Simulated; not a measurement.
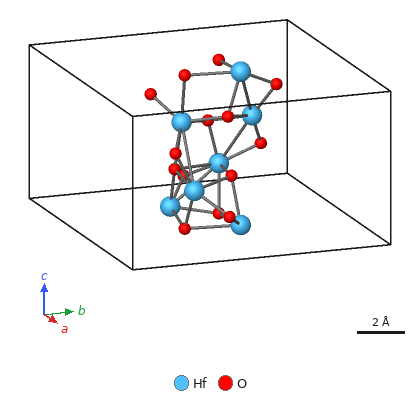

The input geometry (ball-and-stick view of the cell of the calculation, with the vacuum cut short, seen slightly off an axis). An atom can appear more than once, as a periodic image.

Single-point calculation, with input and output: HfO₂

HfO₂ (18 atoms in the cell), computed with DFT, PBEsol, plane waves, PAW, Ueff = 5 eV on Hf d, no spin polarisation.

The structure derives from an entry of the Crystallography Open Database. Figures and captions count atoms from 1; the log counts them from 0 in places.

**Input file**
```yaml
crystal:
  lattice:
    - [13.1, 0.0, 0.0]
    - [0.0, 12.9, 0.0]
    - [0.0, 0.0, 6.8269727908]
  atoms:
    - { symbol: Hf, position: [0.602245606, 0.5242342526, 0.0142569153] }
    - { symbol: O, position: [0.4068666321, 0.4821819931, 0.6091797822] }
    - { symbol: O, position: [0.4526618089, 0.3459965638, 0.3376613907] }
    - { symbol: Hf, position: [0.397754394, 0.5242342526, 0.3190764181] }
    - { symbol: O, position: [0.5592365891, 0.5077795251, 0.3178569996] }
    - { symbol: O, position: [0.7148038338, 0.4417199359, 0.1355731255] }
    - { symbol: O, position: [0.4270480792, 0.6625663964, 0.4393488149] }
    - { symbol: O, position: [0.3834818643, 0.2871423492, 0.8038929912] }
    - { symbol: Hf, position: [0.3870734692, 0.35549862, 0.060859356] }
    - { symbol: Hf, position: [0.6129265308, 0.35549862, 0.2724739774] }
    - { symbol: Hf, position: [0.5, 0.6034662716, 0.6666666667] }
    - { symbol: O, position: [0.5473381911, 0.3459965638, 0.9956719426] }
    - { symbol: O, position: [0.4407634109, 0.5077795251, 0.0154763338] }
    - { symbol: Hf, position: [0.5, 0.3528571482, 0.6666666667] }
    - { symbol: O, position: [0.2851961662, 0.4417199359, 0.1977602079] }
    - { symbol: O, position: [0.6165181357, 0.2871423492, 0.5294403421] }
    - { symbol: O, position: [0.5729519208, 0.6625663964, 0.8939845184] }
    - { symbol: O, position: [0.5931333679, 0.4821819931, 0.7241535511] }
kpoints:
  mp_grid: { grid: [1, 1, 4] }
hamiltonian:
  xc: pbesol
  hubbard: { sites: [{ species: Hf, l: d, u_eff: 5.0 }], double_counting: fll }
scf:
  occupations: { method: gaussian, width: 0.05 }
output:
  forces: true
  eigenvalues: true
  stress: true
accuracy: medium
```

Run on 4 threads of Arm Neoverse V1, 24 GiB of memory available, shared host.

Launch command:
```bash
dft run input.yaml --threads 4 --pin off --max-ram 11264MiB --backend cpu --events-out ev --progress --plain --runs-dir out
```

**Log**
```
Hf: projections on atomic orbitals take those of the free atom [Kr 4d10] 4f14 5s2 5p6 5d2 6s2, of charge +0.00 (hamiltonian.pseudopotentials.projection_atoms); the dataset's partial waves leave at most 4.9e-5 of an orbital's norm unspanned inside its sphere
O: projections on atomic orbitals take those of the free atom [He] 2s2 2p4, of charge +0.00 (hamiltonian.pseudopotentials.projection_atoms); the dataset's partial waves leave at most 1.9e-8 of an orbital's norm unspanned inside its sphere
Engine: dft, aarch64-unknown-linux-gnu
Pseudopotentials: kind: paw
Pseudopotential: Hf, paw, valence charge 26, recommended cutoff 420 eV (normal), Hf.paw
Pseudopotential: O, paw, valence charge 6, recommended cutoff 420 eV (normal), O.paw
Functional definition: PBEsol
  exchange = pbesol_x
  correlation = pbesol_c
Crystal: 18 atoms, lattice volume = 1153.690 Å³
Basis set: ecut = 420 eV, 22587 PW (Γ), exchange–correlation on 180×180×96 points (8 copies of the dense FFT grid, shifted against one another)
Bands: 137, of which v1, the nominal top of the filled ones, is band 114 counted from 1 (113 counted from 0)
Symmetry: 2 space group operations
Space group: P2 (ITA 3), of the structure as read, at distance tolerance 1.0e-4 Å
k-points: 3 of 4
Non-local potential: Hf, projectors of the file, l = 0: 3, l = 1: 2, l = 2: 2, l = 3: 3
Non-local potential: O, projectors of the file, l = 0: 2, l = 1: 2, l = 2: 1
PAW form: soft (Blöchl's): semilocal exchange-correlation on the pseudo side does not see the compensation charge
PAW frozen core: Hf, regenerated for the run's functional, and the local potential with it (the file was generated under x = pbe(κ = 0.804, μ = 0.2195149727645171), c = pbe(β = 0.06672455060314922))
PAW frozen core: O, regenerated for the run's functional, and the local potential with it (the file was generated under x = pbe(κ = 0.804, μ = 0.2195149727645171), c = pbe(β = 0.06672455060314922))
PAW one-centre angular grid: Hf, 590 points (default); XC on 64 Gauss nodes
PAW one-centre angular grid: O, 110 points (default); XC on 64 Gauss nodes
Initial density: superposition of atomic densities (neutral atoms: chi_scale 0, normalization atom)
Initial wavefunctions: pseudopotential atomic-orbital guess
Functional: x = pbesol(κ = 0.804, μ = 0.12345679012345678), c = pbesol(β = 0.046)
SCF iter   1: F=—  HF=-100346.534351 eV  |F-HF|=—  |Δ(HF+E_count)|=         —  Δρ=9.10e-2  dr2=1.12e2  ethr=3.10e-3  ⟨swp⟩=7.0  Hψ=1582  notcnv=0  defer=9
preconditioner: auto → Resta (q_TF=auto, 2.082 Å⁻¹)  ε∞=1.7  [insulator: Δε(μ)=7.737 eV  Ē_g=18.577 eV  σ=0.050 eV  W_gap=1.00  n_scr=172 (ndim 8)  ℏωp=16.1 eV  f_vac=0.727  D(μ)=0.00/eV (n_scr^D=0)  ε∞_Penn≈1.7  vacuum switching on, ρ_ref=2.5e-2 e/Å³]
SCF iter   2: F=—  HF=-100318.360965 eV  |F-HF|=—  |Δ(HF+E_count)|=    2.82e1  Δρ=5.65e-2  dr2=2.23e1  ethr=3.10e-3  ⟨swp⟩=4.0  Hψ=1169  notcnv=0  defer=46
SCF iter   3: F=—  HF=-100313.617835 eV  |F-HF|=—  |Δ(HF+E_count)|=    4.74e0  Δρ=1.47e-2  dr2=2.52e0  ethr=3.10e-3  ⟨swp⟩=3.0  Hψ=778  notcnv=0  defer=51
SCF iter   4: F=—  HF=-100313.408441 eV  |F-HF|=—  |Δ(HF+E_count)|=   2.09e-1  Δρ=1.15e-2  dr2=1.57e0  ethr=1.11e-3  ⟨swp⟩=3.7  Hψ=775  notcnv=0  defer=46
SCF iter   5: F=—  HF=-100313.112187 eV  |F-HF|=—  |Δ(HF+E_count)|=   2.96e-1  Δρ=2.83e-3  dr2=1.04e-1  ethr=6.88e-4  ⟨swp⟩=3.3  Hψ=717  notcnv=0  defer=49
SCF iter   6: F=—  HF=-100313.088177 eV  |F-HF|=—  |Δ(HF+E_count)|=   2.40e-2  Δρ=7.83e-4  dr2=5.89e-3  ethr=4.58e-5  ⟨swp⟩=2.3  Hψ=686  notcnv=0  defer=51
SCF iter   7: F=—  HF=-100313.090261 eV  |F-HF|=—  |Δ(HF+E_count)|=   2.08e-3  Δρ=5.11e-4  dr2=3.70e-3  ethr=2.58e-6  ⟨swp⟩=3.0  Hψ=705  notcnv=0  defer=51
SCF iter   8: F=—  HF=-100313.089595 eV  |F-HF|=—  |Δ(HF+E_count)|=   6.66e-4  Δρ=1.64e-4  dr2=3.79e-4  ethr=1.62e-6  ⟨swp⟩=2.0  Hψ=607  notcnv=0  defer=51
SCF iter   9: F=—  HF=-100313.089544 eV  |F-HF|=—  |Δ(HF+E_count)|=   5.16e-5  Δρ=7.06e-5  dr2=3.94e-5  ethr=1.66e-7  ⟨swp⟩=2.0  Hψ=612  notcnv=0  defer=51
SCF iter  10: F=—  HF=-100313.089432 eV  |F-HF|=—  |Δ(HF+E_count)|=   1.11e-4  Δρ=2.29e-5  dr2=5.74e-6  ethr=1.73e-8  ⟨swp⟩=2.0  Hψ=714  notcnv=0  defer=51
SCF iter  11: F=—  HF=-100313.089431 eV  |F-HF|=—  |Δ(HF+E_count)|=   1.46e-6  Δρ=9.34e-6  dr2=9.06e-7  ethr=2.52e-9  ⟨swp⟩=2.3  Hψ=704  notcnv=0  defer=51
SCF iter  12: F=-100313.089430 eV  HF=-100313.089430 eV  |F-HF|=5.31e-9  |Δ(HF+E_count)|=   2.17e-7  Δρ=2.44e-6  dr2=4.00e-8  ethr=4.39e-11  ⟨swp⟩=17.7  Hψ=2744  notcnv=0
SCF 1 converged in 12 iterations: F = -100313.089430 eV  dr2 = 4.00e-8
  greatest PAW one-centre occupation: 0.999 electrons in one spin orbital (limit 2), on the Hf atom at site 13 (counted from 0), in its partial waves of l = 3
```

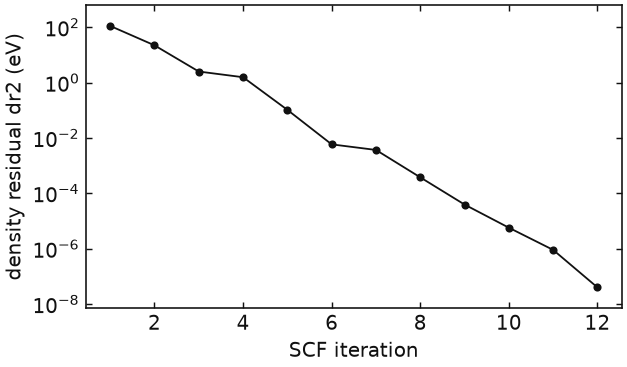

Convergence of the self-consistent field: density residual dr2 against the SCF iteration. The residual falls at every step.

```
SCF converged after 12 iterations
Free energy (F): -100313.089430 eV
Harris-Foulkes:  -100313.089430 eV  (|F-HF|=5.31e-9)
Internal energy: -100313.089430 eV  (E = F + TS)
E sigma→0 (E₀):  -100313.089430 eV
Fermi energy:    -0.852039 eV
--- Per-component energies (eV) ---
  E_band       = -3904.062620
  E_kinetic    = 4630.368597
  E_local      = -161795.495407  (includes V_loc(G=0)·N_el)
  E_nonlocal   = -6840.271447
  E_hartree    = 77352.095674
  E_xc         = -2656.605406
  E_vxc        = -2711.676715  (∫ρ·V_xc dr)
  E_hubbard    = 23.541347  (on-site DFT+U / exact-exchange correction)
  E_vhub       = 17.100713  (the Hubbard potential's part of the band-sum identity)
  E_paw        = -42673.546232  (= ΣΔE_a)
  E_vpaw       = 8091.689243  (= ΣTr[D̂ρ^β])
  E_aug_tail   = 0.029588  (compensation charges beyond the density's cutoff)
  E_ewald      = 31638.863852
  E_core_change = 7.930004  (= ΣΔE_core)
  E_smearing   = -0.000000  (= −TS)
  E_closure    = -0.000000  (closes the sum)
  Σ components = -100313.089430   (vs F -100313.089430, Δ=0.00e0)
--- Forces (eV/Å), atoms counted from 1 ---
  atom   1  Hf     0.55730811     0.22595263     0.14609432
  atom   2  O     -0.14292168    -0.02299296     0.11431067
  atom   3  O      0.01705640    -0.04880061     0.14063182
  atom   4  Hf    -0.55730811     0.22595263    -0.14609432
  atom   5  O      0.03323648     0.15711989     0.14153084
  atom   6  O      0.25440739     0.02773510    -0.04833367
  atom   7  O     -0.09191324     0.25541982    -0.02930538
  atom   8  O     -0.21425430    -0.22968383     0.01085504
  atom   9  Hf    -0.63177716    -0.57093272    -0.26834047
  atom  10  Hf     0.63177716    -0.57093272     0.26834047
  atom  11  Hf     0.00000000     0.83585128    -0.00000000
  atom  12  O     -0.01705640    -0.04880061    -0.14063182
  atom  13  O     -0.03323648     0.15711989    -0.14153084
  atom  14  Hf     0.00000000    -0.42345530     0.00000000
  atom  15  O     -0.25440739     0.02773510     0.04833367
  atom  16  O      0.21425430    -0.22968383    -0.01085504
  atom  17  O      0.09191324     0.25541982     0.02930538
  atom  18  O      0.14292168    -0.02299296    -0.11431067
  max |Σ_I F_I| component: 3.07e-5 eV/Å
--- Stress (GPa, compression-positive) ---
        0.835598      -0.000000       0.097777
       -0.000000       0.928923      -0.000000
        0.097777      -0.000000       1.331178
  P = ⅓ Tr σ = 1.0319 GPa (10.319 kbar)
--- Band table (eV) ---
  k-point 0: bands = ["-64.4179", "-63.9897", "-63.9706", "-63.9576", "-63.8454", "-63.8446", "-33.4705", "-33.3740", "-33.3513", "-33.2389", "-33.1332", "-32.9879", "-32.8997", "-32.8627", "-32.7636", "-32.7397", "-32.7130", "-32.6920", "-32.6504", "-32.6175", "-32.5629", "-32.5388", "-32.3389", "-32.2027", "-20.2344", "-19.3140", "-19.2983", "-19.2008", "-19.0885", "-18.8842", "-18.4349", "-18.2427", "-18.2145", "-17.9301", "-17.5486", "-17.4337", "-14.3880", "-14.3868", "-14.2793", "-14.2504", "-14.2320", "-14.1220", "-14.1160", "-13.9318", "-13.9247", "-13.9207", "-13.9174", "-13.9147", "-13.9013", "-13.8517", "-13.8434", "-13.8366", "-13.8336", "-13.8159", "-13.8128", "-13.8098", "-13.8025", "-13.7894", "-13.7892", "-13.7871", "-13.7781", "-13.7730", "-13.7722", "-13.7614", "-13.7158", "-13.7089", "-13.7040", "-13.7004", "-13.6909", "-13.6857", "-13.6837", "-13.6762", "-13.6486", "-13.6401", "-13.6324", "-13.6319", "-13.5849", "-13.5783", "-7.5929", "-7.3616", "-6.9914", "-6.7264", "-6.5802", "-6.4384", "-6.3232", "-6.2707", "-6.0057", "-5.9198", "-5.5353", "-5.5240", "-5.0922", "-4.9966", "-4.9916", "-4.9202", "-4.7244", "-4.5919", "-4.5140", "-4.3528", "-4.3112", "-4.0984", "-4.0462", "-3.9434", "-3.7813", "-3.6903", "-3.6153", "-3.5230", "-3.4037", "-3.3309", "-3.3308", "-3.2517", "-3.0479", "-2.8267", "-2.8221", "-2.7031", "0.9990", "1.5403", "2.3261", "2.3406", "2.3840", "2.6716", "2.7453", "2.8427", "2.9540", "3.1529", "3.2424", "3.2946", "3.3649", "3.5992", "3.7229", "3.7846", "3.8362", "3.9935", "4.0616", "4.2239", "4.2781", "4.3255", "4.4603"]
  k-point 1: bands = ["-64.4177", "-63.9871", "-63.9722", "-63.9584", "-63.8470", "-63.8424", "-33.4673", "-33.3765", "-33.3589", "-33.2192", "-33.1150", "-33.0180", "-32.9094", "-32.8619", "-32.7681", "-32.7347", "-32.6881", "-32.6807", "-32.6546", "-32.6245", "-32.5943", "-32.5609", "-32.2806", "-32.2320", "-20.1148", "-19.4443", "-19.2592", "-19.2110", "-19.0774", "-18.9236", "-18.5186", "-18.2949", "-18.0458", "-17.9880", "-17.4978", "-17.4937", "-14.3879", "-14.3867", "-14.2791", "-14.2512", "-14.2320", "-14.1221", "-14.1162", "-13.9335", "-13.9269", "-13.9190", "-13.9158", "-13.9126", "-13.9023", "-13.8516", "-13.8431", "-13.8345", "-13.8335", "-13.8228", "-13.8119", "-13.8092", "-13.8002", "-13.7947", "-13.7864", "-13.7845", "-13.7784", "-13.7736", "-13.7722", "-13.7583", "-13.7143", "-13.7114", "-13.7042", "-13.6989", "-13.6943", "-13.6866", "-13.6813", "-13.6771", "-13.6495", "-13.6395", "-13.6337", "-13.6325", "-13.5853", "-13.5788", "-7.3902", "-7.2045", "-6.7918", "-6.6901", "-6.6230", "-6.4731", "-6.4168", "-6.2202", "-6.1284", "-5.8255", "-5.7069", "-5.5392", "-5.3698", "-5.0521", "-4.9421", "-4.8622", "-4.6768", "-4.5634", "-4.4548", "-4.3322", "-4.2024", "-4.1822", "-4.0525", "-3.9070", "-3.8535", "-3.7307", "-3.6196", "-3.5632", "-3.4720", "-3.4480", "-3.4256", "-3.2750", "-2.9470", "-2.9075", "-2.8086", "-2.7122", "1.1869", "1.5389", "2.2347", "2.3940", "2.4622", "2.6690", "2.7730", "2.9719", "3.0584", "3.2456", "3.2944", "3.3309", "3.4060", "3.5990", "3.6805", "3.7821", "3.8047", "3.9802", "4.0484", "4.2341", "4.2681", "4.4362", "4.4629"]
  k-point 2: bands = ["-64.4176", "-63.9804", "-63.9788", "-63.9586", "-63.8477", "-63.8411", "-33.4681", "-33.3785", "-33.3671", "-33.1401", "-33.1307", "-33.0581", "-32.9174", "-32.8937", "-32.7683", "-32.7502", "-32.6932", "-32.6824", "-32.6361", "-32.6198", "-32.5655", "-32.5412", "-32.3469", "-32.1946", "-19.8735", "-19.7148", "-19.2041", "-19.1909", "-19.0771", "-18.9697", "-18.6014", "-18.2782", "-18.0773", "-17.8880", "-17.5801", "-17.4585", "-14.3878", "-14.3866", "-14.2789", "-14.2519", "-14.2320", "-14.1221", "-14.1164", "-13.9351", "-13.9275", "-13.9197", "-13.9137", "-13.9094", "-13.9043", "-13.8513", "-13.8425", "-13.8342", "-13.8323", "-13.8278", "-13.8111", "-13.8089", "-13.7992", "-13.7969", "-13.7854", "-13.7812", "-13.7810", "-13.7740", "-13.7697", "-13.7572", "-13.7139", "-13.7123", "-13.7047", "-13.6983", "-13.6953", "-13.6883", "-13.6800", "-13.6783", "-13.6496", "-13.6392", "-13.6347", "-13.6333", "-13.5857", "-13.5793", "-7.0341", "-6.9660", "-6.7834", "-6.6309", "-6.5699", "-6.5418", "-6.4227", "-6.4110", "-6.1848", "-5.8487", "-5.7937", "-5.5794", "-5.4507", "-5.1055", "-4.9465", "-4.8184", "-4.7051", "-4.5891", "-4.4359", "-4.2966", "-4.2054", "-4.1343", "-4.0338", "-3.9338", "-3.8974", "-3.8330", "-3.7635", "-3.5406", "-3.5051", "-3.4797", "-3.4402", "-3.2600", "-2.9938", "-2.8898", "-2.7922", "-2.7234", "1.4230", "1.4865", "2.2933", "2.4062", "2.4291", "2.6983", "2.9445", "2.9799", "3.1374", "3.2258", "3.3087", "3.3483", "3.3697", "3.5796", "3.6524", "3.7531", "3.9380", "4.0043", "4.0650", "4.2333", "4.4474", "4.4983", "4.6393"]
Occupation matrices written to [file]
```

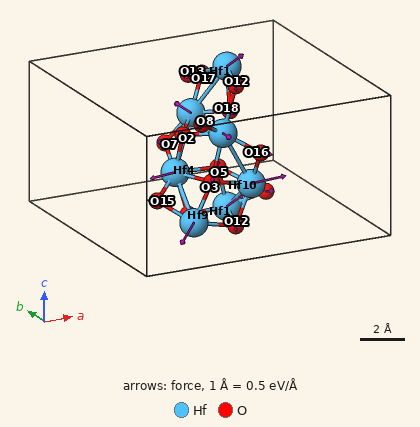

Forces on the atoms as pink arrows (ball-and-stick view of the cell of the calculation, with the vacuum cut short, seen slightly off an axis; atoms are numbered from 1 in the order of the input). The largest act on Hf9, Hf10 (0.89 eV/Å); Hf11 (0.84 eV/Å); Hf1, Hf4 (0.62 eV/Å); Hf14 (0.42 eV/Å), among others. The geometry is not a stationary point of this energy.

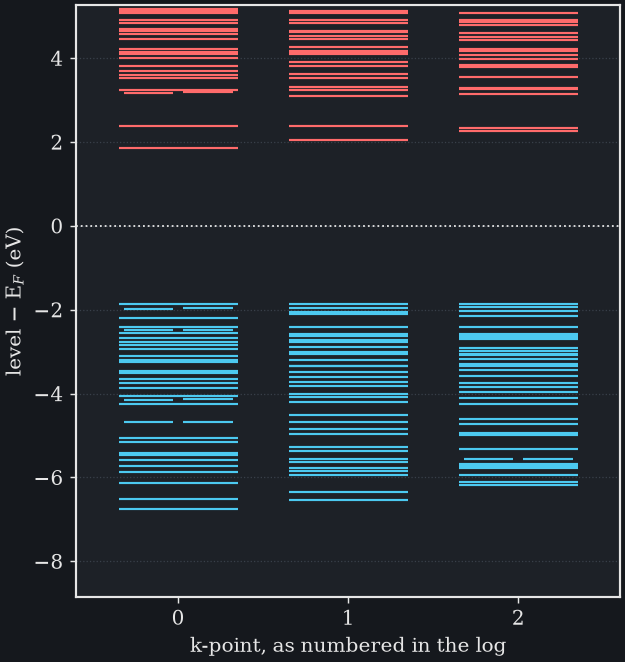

Kohn–Sham levels near the Fermi level (dotted) at the few k-points that the log prints; levels within 0.02 eV of each other stand side by side. Among these points the highest filled and lowest empty levels are 3.70 eV apart, which is the gap on the mesh.

**Summary**

```json
{"quantity": "outcome", "value": "converged"}
{"quantity": "electrons treated", "value": "228"}
{"quantity": "free energy", "value": "−100313.0894 eV"}
{"quantity": "Fermi energy", "value": "−0.852 eV"}
{"quantity": "gap on the k-point mesh", "value": "3.70 eV"}
{"quantity": "largest force (length of the vector)", "value": "0.893 eV/Å"}
{"quantity": "wall time", "value": "23 s (CPU time 90 s)"}
{"quantity": "peak memory", "value": "2.2 GiB"}
```

**Notes**

Settings chosen away from the usual ones: accuracy set to medium; hamiltonian.hubbard set to {"sites": [{"species": "Hf", "l": "d", "u_eff": 5.0}], "double_counting": "fll"}; basis.ecutwfc removed. Spin–orbit coupling is left out, which matters for Hf.
